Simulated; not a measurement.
# Thermal expansion of LiBr

LiBr (space group Fm3̄m, No. 225); a = 5.310 Å. Computed with LDA phonons from the program in the quasi-harmonic approximation.

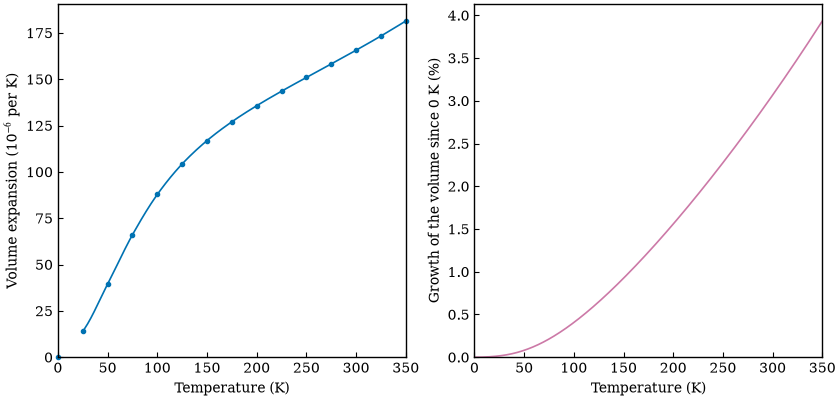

At 300 K the volume grows by 165.6 × 10⁻⁶ per kelvin, which is 55.2 × 10⁻⁶ for a length. From 0 to 350 K the volume grows by 3.93 % in all. The quasi-harmonic approximation behind this lets the phonons depend on the volume and on nothing else, which fails near melting.

Measured cost: 67 s on 4 threads of Arm Neoverse N1, shared host (DFPT phonons, LDA, LiBr, 2 atoms, k-mesh 8×8×8, cutoff 420 eV, q-mesh 4×4×4).
